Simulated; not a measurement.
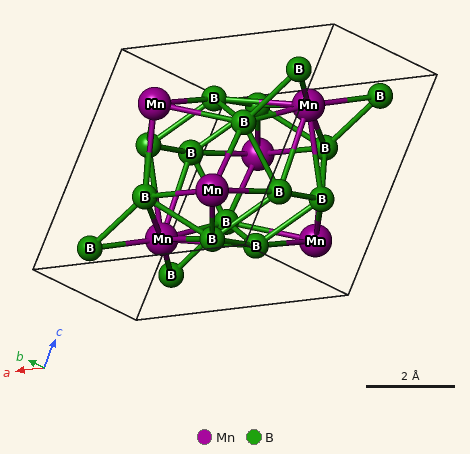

**Figure 1.** The structure (ball-and-stick view of the cell of the calculation, seen at an oblique angle). An atom can appear more than once, as a periodic image.

# Band-structure calculation of MnB4

System: MnB4 (20 atoms in the cell).
Method: DFT PBEsol, scalar-relativistic, plane waves, PAW, no spin polarisation.

The structure derives from a Materials Project entry.

The input
```yaml
crystal:
  lattice:
    - [5.3841023617, 0.0, 0.0096913554]
    - [0.0, 5.3313653904, 0.0]
    - [-2.2648352093, 0.0, 4.9241938671]
  atoms:
    - { symbol: Mn, position: [0.2706807962, 0.0005287257, 0.2776193929] }
    - { symbol: Mn, position: [0.7293192038, 0.5005287257, 0.2223806071] }
    - { symbol: Mn, position: [0.7293192038, 0.9994712743, 0.7223806071] }
    - { symbol: Mn, position: [0.2706807962, 0.4994712743, 0.7776193929] }
    - { symbol: B, position: [0.8714600849, 0.818873818, 0.123448865] }
    - { symbol: B, position: [0.1285399151, 0.318873818, 0.376551135] }
    - { symbol: B, position: [0.1285399151, 0.181126182, 0.876551135] }
    - { symbol: B, position: [0.8714600849, 0.681126182, 0.623448865] }
    - { symbol: B, position: [0.3647627096, 0.8135805888, 0.6387226277] }
    - { symbol: B, position: [0.6352372904, 0.3135805888, 0.8612773723] }
    - { symbol: B, position: [0.6352372904, 0.1864194112, 0.3612773723] }
    - { symbol: B, position: [0.3647627096, 0.6864194112, 0.1387226277] }
    - { symbol: B, position: [0.6708283699, 0.8701130772, 0.3235851779] }
    - { symbol: B, position: [0.3291716301, 0.3701130772, 0.1764148221] }
    - { symbol: B, position: [0.3291716301, 0.1298869228, 0.6764148221] }
    - { symbol: B, position: [0.6708283699, 0.6298869228, 0.8235851779] }
    - { symbol: B, position: [0.1626894129, 0.8700607265, 0.843120353] }
    - { symbol: B, position: [0.8373105871, 0.3700607265, 0.656879647] }
    - { symbol: B, position: [0.8373105871, 0.1299392735, 0.156879647] }
    - { symbol: B, position: [0.1626894129, 0.6299392735, 0.343120353] }
basis:
  ecutwfc: 420
kpoints:
  mp_grid: { grid: [8, 8, 8] }
  band_path:
    path:
      - [0.0, 0.0, 0.0]
      - [0.0, 0.5, 0.0]
      - [0.0, 0.5, 0.5]
      - [0.0, 0.0, 0.5]
      - [0.0, 0.0, 0.0]
      - [-0.5, 0.0, 0.5]
      - [-0.5, 0.5, 0.5]
      - [0.0, 0.5, 0.0]
      - [-0.5, 0.5, 0.0]
      - [-0.5, 0.0, 0.0]
      - [0.0, 0.0, 0.0]
    npoints: 10
hamiltonian:
  xc: pbesol
scf:
  occupations: { method: gaussian, width: 0.1 }
  n_extra_bands: 50
output:
  forces: true
  stress: true
  eigenvalues: true
  populations: true
  dos: { projected: true, de: 0.02, nscf_kmesh: { grid: [12, 12, 12] } }
  bader: false
```

Machine: 8 threads of AMD EPYC (Zen 3), 189 GiB of memory available, shared host.

Command:
```bash
dft run input.yaml --threads 8 --pin off --max-ram 22528MiB --backend cpu --events-out ev --progress --plain --runs-dir out
```

Output
```
scf.n_extra_bands = 50 over 54 filled bands (N_el = 108.0): the run solves 104 bands
Engine: dft, x86_64-unknown-linux-gnu
Pseudopotentials: kind: paw
Pseudopotential: Mn, paw, valence charge 15, recommended cutoff 420 eV (normal), Mn.paw
Pseudopotential: B, paw, valence charge 3, recommended cutoff 420 eV (normal), B.paw
Functional definition: PBEsol
  exchange = pbesol_x
  correlation = pbesol_c
Crystal: 20 atoms, lattice volume = 141.464 Å³
Basis set: ecut = 420 eV, 2751 PW (Γ), exchange–correlation on 72×72×80 points (8 copies of the dense FFT grid, shifted against one another)
Bands: 104, of which v1, the nominal top of the filled ones, is band 54 counted from 1 (53 counted from 0)
Symmetry: 4 space group operations
Space group: P21/c (ITA 14), of the structure as read, at distance tolerance 5.2e-5 Å
k-points: 170 of 512
Non-local potential: Mn, projectors of the file, l = 0: 3, l = 1: 2, l = 2: 3, l = 3: 1
Non-local potential: B, projectors of the file, l = 0: 2, l = 1: 2, l = 2: 1
PAW form: soft (Blöchl's): semilocal exchange-correlation on the pseudo side does not see the compensation charge
PAW frozen core: Mn, regenerated for the run's functional, and the local potential with it (the file was generated under x = pbe(κ = 0.804, μ = 0.2195149727645171), c = pbe(β = 0.06672455060314922))
PAW frozen core: B, regenerated for the run's functional, and the local potential with it (the file was generated under x = pbe(κ = 0.804, μ = 0.2195149727645171), c = pbe(β = 0.06672455060314922))
PAW one-centre angular grid: Mn, 590 points (default); XC on 64 Gauss nodes
PAW one-centre angular grid: B, 110 points (default); XC on 64 Gauss nodes
Initial density: superposition of atomic densities (neutral atoms: chi_scale 0, normalization atom), corrected by the library's trained network
Initial wavefunctions: pseudopotential atomic-orbital guess
Functional: x = pbesol(κ = 0.804, μ = 0.12345679012345678), c = pbesol(β = 0.046)
SCF iter   1: F=—  HF=-17924.761709 eV  |F-HF|=—  |Δ(HF+E_count)|=         —  Δρ=2.63e-2  dr2=1.03e0  ethr=1.77e-3  ⟨swp⟩=5.1  Hψ=69363  notcnv=0  defer=2154
preconditioner: auto → Kerker (q_TF=auto, 2.608 Å⁻¹)  [metal: Δε(μ)=0.075 eV  Ē_g=14.111 eV  σ=0.100 eV  W_gap=0.40  n_scr=36 (ndim 8)  ℏωp=27.2 eV  f_vac=0.000  D(μ)=0.19/eV (n_scr^D=0)]
SCF iter   2: F=—  HF=-17924.650990 eV  |F-HF|=—  |Δ(HF+E_count)|=   1.11e-1  Δρ=1.40e-2  dr2=3.60e-1  ethr=9.53e-4  ⟨swp⟩=2.0  Hψ=21712  notcnv=0  defer=4589
SCF iter   3: F=—  HF=-17924.590264 eV  |F-HF|=—  |Δ(HF+E_count)|=   6.07e-2  Δρ=1.77e-3  dr2=7.79e-3  ethr=3.33e-4  ⟨swp⟩=2.3  Hψ=15025  notcnv=0  defer=4589
SCF iter   4: F=—  HF=-17924.589089 eV  |F-HF|=—  |Δ(HF+E_count)|=   1.18e-3  Δρ=4.52e-4  dr2=2.20e-4  ethr=7.21e-6  ⟨swp⟩=2.1  Hψ=16250  notcnv=0  defer=4589
SCF iter   5: F=—  HF=-17924.589049 eV  |F-HF|=—  |Δ(HF+E_count)|=   3.93e-5  Δρ=1.04e-4  dr2=1.74e-5  ethr=2.04e-7  ⟨swp⟩=2.0  Hψ=16061  notcnv=0  defer=4589
SCF iter   6: F=—  HF=-17924.589024 eV  |F-HF|=—  |Δ(HF+E_count)|=   2.48e-5  Δρ=2.33e-5  dr2=1.06e-6  ethr=1.61e-8  ⟨swp⟩=2.1  Hψ=23117  notcnv=0  defer=6165
SCF iter   7: F=-17924.589024 eV  HF=-17924.589024 eV  |F-HF|=6.04e-8  |Δ(HF+E_count)|=   2.16e-7  Δρ=6.55e-6  dr2=9.99e-8  ethr=9.26e-11  ⟨swp⟩=10.1  Hψ=97105  notcnv=0
SCF 1 converged in 7 iterations: F = -17924.589024 eV  dr2 = 9.99e-8
  greatest PAW one-centre occupation: 1.000 electrons in one spin orbital (limit 2), on the Mn atom at site 3 (counted from 0), in its partial waves of l = 0
```

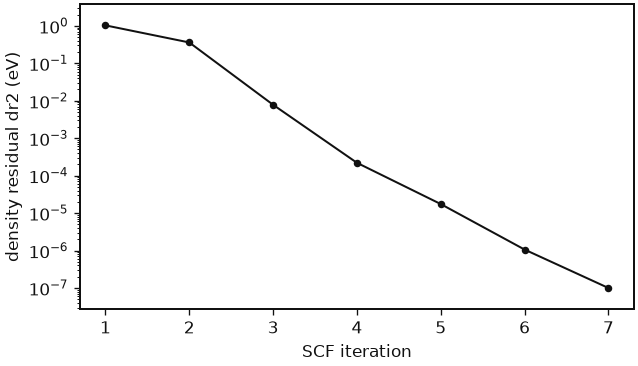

**Figure 2.** Convergence of the self-consistent field: density residual dr2 against the SCF iteration. The residual falls at every step.

```
NSCF: frozen V_eff on 101 k-points
NSCF: frozen V_eff on 518 k-points
SCF converged after 7 iterations
Free energy (F): -17924.589024 eV
Harris-Foulkes:  -17924.589024 eV  (|F-HF|=6.04e-8)
Internal energy: -17924.586688 eV  (E = F + TS)
E sigma→0 (E₀):  -17924.587856 eV
Entropy (-TS):   -0.002336 eV (-0.117 meV/atom)
Fermi energy:    14.951437 eV
--- Per-component energies (eV) ---
  E_band       = -649.704122
  E_kinetic    = 2051.359048
  E_local      = -9368.787939  (includes V_loc(G=0)·N_el)
  E_nonlocal   = 1124.587858
  E_hartree    = 3987.788514
  E_xc         = -987.840898
  E_vxc        = -1222.631275  (∫ρ·V_xc dr)
  E_paw        = -6273.680482  (= ΣΔE_a)
  E_vpaw       = -1209.821181  (= ΣTr[D̂ρ^β])
  E_aug_tail   = -0.000089  (compensation charges beyond the density's cutoff)
  E_ewald      = -8458.926676
  E_core_change = 0.913976  (= ΣΔE_core)
  E_smearing   = -0.002336  (= −TS)
  E_closure    = -0.000000  (closes the sum)
  Σ components = -17924.589024   (vs F -17924.589024, Δ=0.00e0)
--- Forces (eV/Å), atoms counted from 1 ---
  atom   1  Mn    -0.00015614    -0.00130276     0.00136222
  atom   2  Mn     0.00015614    -0.00130276    -0.00136222
  atom   3  Mn     0.00015614     0.00130276    -0.00136222
  atom   4  Mn    -0.00015614     0.00130276     0.00136222
  atom   5  B      0.00025984    -0.00103961    -0.00019949
  atom   6  B     -0.00025984    -0.00103961     0.00019949
  atom   7  B     -0.00025984     0.00103961     0.00019949
  atom   8  B      0.00025984     0.00103961    -0.00019949
  atom   9  B      0.00047759    -0.00125974    -0.00055490
  atom  10  B     -0.00047759    -0.00125974     0.00055490
  atom  11  B     -0.00047759     0.00125974     0.00055490
  atom  12  B      0.00047759     0.00125974    -0.00055490
  atom  13  B      0.00198328     0.00145093    -0.00209566
  atom  14  B     -0.00198328     0.00145093     0.00209566
  atom  15  B     -0.00198328    -0.00145093     0.00209566
  atom  16  B      0.00198328    -0.00145093    -0.00209566
  atom  17  B      0.00036265     0.00089186     0.00031514
  atom  18  B     -0.00036265     0.00089186    -0.00031514
  atom  19  B     -0.00036265    -0.00089186    -0.00031514
  atom  20  B      0.00036265    -0.00089186     0.00031514
  max |Σ_I F_I| component: 1.52e-18 eV/Å
--- Stress (GPa, compression-positive) ---
        0.001898      -0.000000       0.003357
       -0.000000      -0.026977      -0.000000
        0.003358      -0.000000       0.001365
  P = ⅓ Tr σ = -0.0079 GPa (-0.079 kbar)
--- Band table (eV; the first three rows and the last of 170) ---
  k-point 0: bands = ["-64.5921", "-64.5917", "-64.5775", "-64.5774", "-33.6406", "-33.6349", "-33.6220", "-33.6218", "-33.5609", "-33.5587", "-33.5463", "-33.5439", "-33.4915", "-33.4889", "-33.3495", "-33.3468", "-0.7196", "2.9092", "3.0438", "3.0895", "3.3856", "4.7906", "4.8673", "5.0599", "5.8804", "6.5588", "6.6589", "6.6797", "7.5030", "7.5795", "8.1522", "8.2362", "8.4521", "8.8928", "9.1799", "9.2972", "9.3253", "9.8155", "10.1261", "10.1856", "10.9014", "11.2165", "11.3348", "11.8012", "12.0892", "12.0935", "12.1385", "13.1524", "13.2879", "13.3660", "13.3948", "13.8002", "14.4012", "14.8475", "14.8965", "15.3886", "15.7435", "15.8239", "16.2434", "16.4256", "16.7330", "17.0404", "17.7899", "18.2263", "18.2624", "18.6386", "18.6823", "18.7637", "18.9080", "20.1067", "20.1187", "20.5898", "21.0148", "21.0349", "21.0941", "21.2880", "21.7638", "23.1616", "23.5400", "23.6561", "24.4258", "24.5414", "24.8083", "24.8521", "24.8614", "24.9036", "24.9964", "25.2883", "25.2898", "25.6418", "26.4253", "27.0325", "27.2508", "27.5746", "27.8833", "27.9021", "28.8151", "28.9570", "28.9686", "29.0113", "29.2068", "29.3407", "30.6100", "30.9018"]
  k-point 1: bands = ["-64.5920", "-64.5916", "-64.5776", "-64.5776", "-33.6402", "-33.6349", "-33.6223", "-33.6220", "-33.5606", "-33.5586", "-33.5462", "-33.5441", "-33.4893", "-33.4869", "-33.3518", "-33.3492", "-0.6397", "2.6410", "2.9447", "3.0523", "3.4437", "4.8004", "4.9814", "5.1832", "6.1410", "6.2775", "6.5205", "6.5776", "7.7443", "7.8839", "8.0573", "8.1358", "8.3593", "9.0258", "9.3287", "9.3550", "9.4281", "9.9243", "10.2277", "10.3324", "10.4019", "11.1664", "11.1804", "11.9823", "12.0649", "12.0844", "12.1950", "13.0221", "13.1592", "13.3373", "13.4410", "13.6953", "14.2851", "14.7562", "15.0809", "15.2879", "15.7045", "16.0151", "16.2191", "16.4485", "16.6955", "17.0544", "17.5433", "17.8475", "18.0036", "18.3941", "18.5441", "18.8390", "19.1910", "20.2018", "20.4968", "20.7541", "20.9391", "21.1951", "21.5158", "21.5691", "21.8498", "23.1418", "23.5931", "23.7152", "24.1934", "24.2817", "24.5073", "24.7534", "24.9455", "25.1508", "25.3574", "25.4232", "25.6382", "25.7017", "26.2217", "26.6360", "26.7492", "27.8005", "27.9388", "28.0370", "28.4841", "28.6861", "29.0871", "29.2476", "29.4753", "30.2180", "30.5148", "30.6413"]
  k-point 2: bands = ["-64.5916", "-64.5913", "-64.5779", "-64.5779", "-33.6391", "-33.6349", "-33.6229", "-33.6225", "-33.5599", "-33.5583", "-33.5459", "-33.5445", "-33.4836", "-33.4817", "-33.3575", "-33.3555", "-0.4020", "1.9095", "2.9838", "2.9946", "3.6194", "4.5877", "5.2014", "5.4367", "5.8150", "6.4048", "6.4109", "6.9819", "7.3459", "7.6795", "8.2218", "8.7113", "8.9195", "9.3012", "9.3379", "9.4641", "9.5500", "9.6725", "10.2978", "10.3453", "10.5804", "10.7620", "11.0518", "11.7312", "11.8931", "12.1238", "12.3254", "12.8954", "13.0377", "13.1782", "13.4016", "13.5101", "14.1568", "14.5283", "15.2247", "15.4301", "15.5890", "16.0856", "16.1714", "16.6578", "16.6739", "17.0557", "17.1876", "17.2266", "17.6016", "18.1167", "18.4030", "18.6365", "19.5990", "20.3544", "20.8530", "20.8855", "21.0258", "21.8233", "21.9518", "22.3445", "22.5719", "23.1669", "23.2531", "23.4730", "23.8505", "24.2725", "24.5073", "24.6331", "25.3041", "25.3552", "25.6287", "25.6907", "25.8776", "26.0222", "26.0558", "26.2377", "26.4555", "27.1924", "28.0605", "28.4942", "28.6051", "28.7221", "29.0641", "29.5355", "29.7296", "29.8708", "30.0699", "30.3389"]
  k-point 169: bands = ["-64.5919", "-64.5919", "-64.5774", "-64.5774", "-33.6379", "-33.6379", "-33.6219", "-33.6219", "-33.5599", "-33.5599", "-33.5448", "-33.5448", "-33.4903", "-33.4903", "-33.3482", "-33.3482", "1.5435", "1.5435", "2.1110", "2.1110", "3.2070", "3.2070", "4.1736", "4.1736", "6.6116", "6.6116", "7.8339", "7.8339", "8.8466", "8.8466", "9.0434", "9.0434", "9.1721", "9.1721", "9.2171", "9.2171", "10.2641", "10.2641", "10.3148", "10.3148", "10.7573", "10.7573", "10.8346", "10.8346", "12.0490", "12.0490", "12.2054", "12.2054", "12.2980", "12.2980", "13.4011", "13.4011", "13.6246", "13.6246", "15.4857", "15.4857", "15.9953", "15.9953", "16.1421", "16.1421", "16.9128", "16.9128", "17.2574", "17.2574", "18.5628", "18.5628", "19.0171", "19.0171", "20.0843", "20.0843", "21.2107", "21.2107", "21.5620", "21.5620", "21.6767", "21.6767", "22.5151", "22.5151", "22.6538", "22.6538", "23.5227", "23.5227", "23.9359", "23.9359", "24.3056", "24.3056", "24.3635", "24.3635", "25.8137", "25.8137", "25.9986", "25.9986", "26.2396", "26.2396", "28.6048", "28.6048", "29.2165", "29.2165", "29.8016", "29.8016", "30.8131", "30.8131", "31.4655", "31.4655"]
--- Löwdin populations: 20 sites ---
  site symbol       q [e]
     0     Mn     14.3424
     1     Mn     14.3424
     2     Mn     14.3424
     3     Mn     14.3424
     4      B      3.1455
     5      B      3.1455
     6      B      3.1455
     7      B      3.1455
     8      B      3.1604
     9      B      3.1604
    10      B      3.1604
    11      B      3.1604
    12      B      3.1283
    13      B      3.1283
    14      B      3.1283
    15      B      3.1283
    16      B      3.1233
    17      B      3.1233
    18      B      3.1233
    19      B      3.1233
  spilling = 0.003702 (of n_electrons = 108.000000)
```

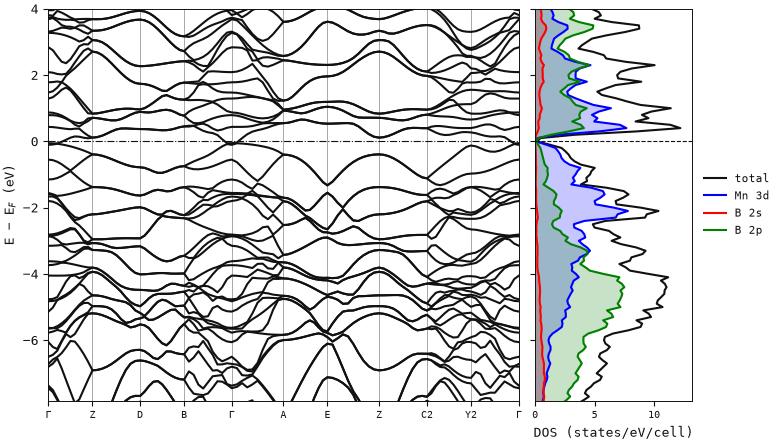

**Figure 3.** Band structure along Γ–Z–D–B–Γ–A–E–Z–C2–Y2–Γ and density of states (projected on Löwdin-orthogonalised atomic shells), with energies from the Fermi level. Bands cross the Fermi level: a metal at this level of theory.

Key numbers

```tsv
quantity	value
outcome	converged
space group (tolerance 0.01 Å)	P2₁/c (14)
electrons treated	108
free energy	−17924.5890 eV
Fermi energy	14.951 eV
gap on the k-point mesh	none (metallic)
pressure	−0.01 GPa
largest force (length of the vector)	0.003 eV/Å
wall time	2.9 min (CPU time 22 min)
peak memory	4.2 GiB
```

The run has no spin polarisation, so a magnetic state may lie lower.
